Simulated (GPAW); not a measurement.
# Se: what the settings do to the optical spectrum, part 2 of 2

How far do the settings move the optical read-outs of Se?

GPAW 26.7.0; DFT, LDA, plane-wave PAW (GPAW data sets), scalar-relativistic, RPA, optical limit.

So far, electronic dielectric constant ε∞, mean over x, y and z (by symmetry where fewer were run): step 4 (dielectric function, RPA) 11.1.

## (7) Scissors of 0.5 eV (continued)

The runs together. Table of Im ε by photon energy; read off at these points:

```tsv
photon energy (eV)	base run	scissors of 0.5 eV
0.0	0	0
1.0	0.870	0.206
2.0	5.35	4.93
3.0	12.3	10.7
3.4	10.3	12.8
4.0	6.33	9.32
5.0	2.42	3.50
6.0	1.58	2.14
7.0	1.84	1.76
8.0	2.93	2.21
9.0	2.88	2.91
9.8	3.98	3.59
10.0	3.74	3.87
11.0	3.31	3.31
12.0	2.57	3.07
13.0	2.03	2.45
```

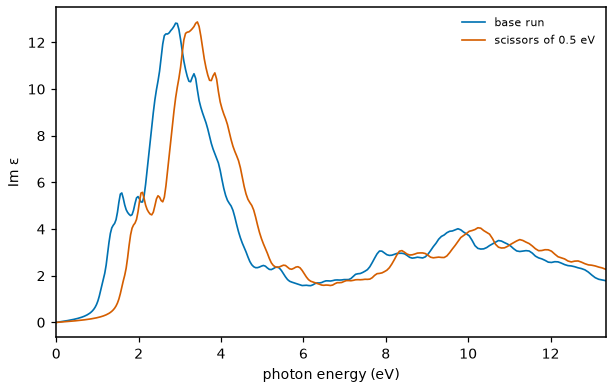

Im ε against photon energy.

ε∞ along x goes from 9.50 to 8.32, at about the same cost with the bands' step included (this step alone took 92 s, against 93 s). The two runs hold different numbers of directions, so their times don't compare closely.

## (8) ALDA kernel

ALDA on top of RPA lets exchange and correlation respond too.

This step: DFT, LDA, plane-wave PAW (GPAW data sets), scalar-relativistic, linear-response TDDFT with the ALDA kernel, optical limit (GPAW 26.7.0).

Contents of df.py:

```python
from gpaw.response.df import DielectricFunction

df = DielectricFunction('full.gpw', frequencies={'type': 'nonlinear', 'domega0': 0.03, 'omega2': 8},
                        ecut=80,
                        eta=0.1,
                        nbands=25,
                        txt='df.txt')
for direction in ['x']:
    df.get_dielectric_function(xc='ALDA', direction=direction, filename=f'df_{direction}.csv')
```

Command:

```bash
> OMP_NUM_THREADS=1 python df.py
```

Numbers of over 12 decimals in the logs are rounded to 6 here.

The program printed:

```text
Using integrator: PointIntegrator
NonLinearFrequencyDescriptor(from 0.000 to 34.796 eV, 415 points)
Nonperiodic BCs:  [False False False]
Using integrator: PointIntegrator
NonLinearFrequencyDescriptor(from 0.000 to 34.796 eV, 415 points)
Nonperiodic BCs:  [False False False]

Calculating chi0 body with:
    Ground state adapter containing:
    Number of spins: 1
    Number of kpoints: 1728
    Number of irreducible kpoints: 868
    Number of completely occupied states: 9
    Number of partially occupied states: 9

    Linear response parametrization:
    q_c: [0.0, 0.0, 0.0]
[...]
Calculating chi0 optical extensions with:
    Ground state adapter containing:
    Number of spins: 1
    Number of kpoints: 1728
    Number of irreducible kpoints: 868
    Number of completely occupied states: 9
    Number of partially occupied states: 9

    Linear response parametrization:
    Number of frequency points: 415
    Planewave cutoff: 80.0
    Number of bands: 25
    Number of planewaves: 145
    Broadening (eta): 0.1
Integrating chi0 head and wings.

Symmetries of q_c:
    Direct symmetries (Uq -> q): 1
    Indirect symmetries (TUq -> q): 1
In total 2 allowed symmetries.

868 groups of equivalent kpoints. 49.768519% reduction.

Integral kind: spectral function wings
```

Run time: 96 s. Hardware: 1 thread of Arm Neoverse V2, shared host; peak memory 1.4 GiB.

Numbers from this step:

| Item | Value |
| --- | --- |
| electronic dielectric constant ε∞ along x | 9.939 |

The runs together. Im ε against photon energy; read off at these points:

```tsv
photon energy (eV)	base run	ALDA kernel
0.00	0	0
0.50	0.162	0.171
1.00	0.870	0.922
1.50	4.90	5.26
2.00	5.35	5.69
2.50	10.7	11.3
2.90	12.8	13.3
3.00	12.3	12.8
3.50	9.29	9.68
4.00	6.33	6.38
4.50	3.48	3.41
5.00	2.42	2.48
5.50	2.13	2.24
6.00	1.58	1.75
6.50	1.75	1.97
7.00	1.84	2.07
7.50	2.20	2.59
8.00	2.93	3.39
8.50	2.89	3.36
9.00	2.88	3.57
9.50	3.86	4.29
9.75	4.01	4.35
10.00	3.74	3.95
10.50	3.27	3.64
11.00	3.31	3.50
11.50	3.04	3.13
12.00	2.57	2.61
12.50	2.42	2.36
13.00	2.03	1.89
```

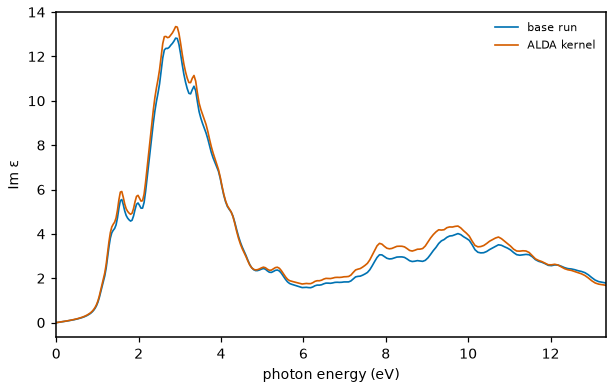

Im ε against photon energy.

ε∞ along x goes from 9.50 to 9.94, at about the same cost with the bands' step included (this step alone took 96 s, against 93 s). The two runs hold different numbers of directions, so their times don't compare closely.

## (9) Runs side by side

Times include the step that made the bands; memory is that of the last step alone.

Times are for 1 thread of Arm Neoverse V2, shared host. Results by setting:

```tsv
no.	run	electronic dielectric constant ε∞ along x	time	memory (GiB)
1	dielectric function, RPA	9.501	13 min	0.72
2	long-range kernel, α = 0.2 with scissors of 1.5 eV	7.446	13 min	0.72
3	bootstrap kernel with scissors of 0.5 eV	9.055	13 min	0.72
4	scissors of 0.5 eV	8.316	13 min	0.72
5	ALDA kernel	9.939	13 min	1.4
```

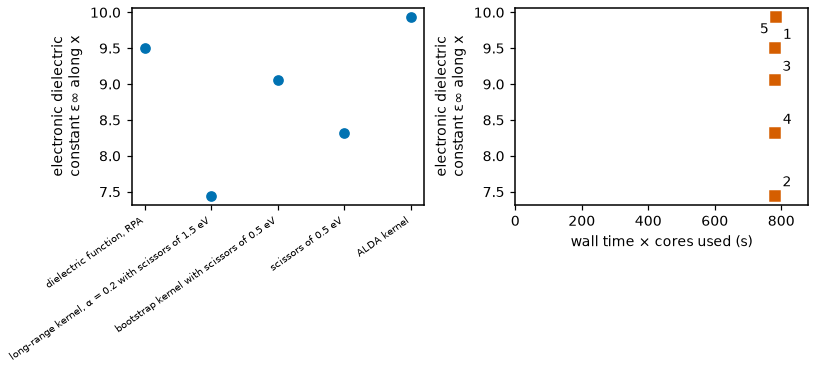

The series as plots; the last panel sets the first result against cost, with the runs numbered as in the table.

## (10) Results

```yaml
electronic_dielectric_constant_eps_infinity_mean_over_x_y_and_z_by_symmetry_where_fewer_were_run_rpa: 11.1
```

What this shows: ε∞ moves most in “long-range kernel, α = 0.2 with scissors of 1.5 eV, E ∥ x” (-22 %), “scissors of 0.5 eV, E ∥ x” (-12 %) and “bootstrap kernel with scissors of 0.5 eV, E ∥ x” (-5 %). On the mesh the gap is 0.91 eV and the least direct gap 1.12 eV, so on this mesh the band edges lie at different points. Across the runs of step 9 the electronic dielectric constant ε∞ along x runs from 7.45 (long-range kernel, α = 0.2 with scissors of 1.5 eV) to 9.94 (ALDA kernel). In the base spectrum excitons and phonon-assisted transitions are missing; LDA gaps are as a rule too small, which pulls the onset down and ε∞ up. Long-range and bootstrap kernels model the attraction of electron and hole only roughly. The curves end at 13 eV, about where the summed bands run out. In the base run the sum runs over mesh points 0.14 Å⁻¹ apart with no interpolation, so peaks are partly noise of the mesh; over so small a direct gap single mesh points weigh heavily, so ε∞, n and their changes from run to run can be far off. Besides steps told in other documents, this task had 2 runs with a known fault of program or setting; those not told in a step above aren't shown.

[Machine, clock and banner lines and Python warnings are left out of the logs.]

[Logs are printed without paths, hosts, clocks, repeated set-up lines and the standing remarks that a program may print on its own settings, such as how far it seeks lower states.]

[Hosts, paths, dates, database ids (printed as entryN), source tags and the programs' standing remarks are cut or masked in the printed files.]
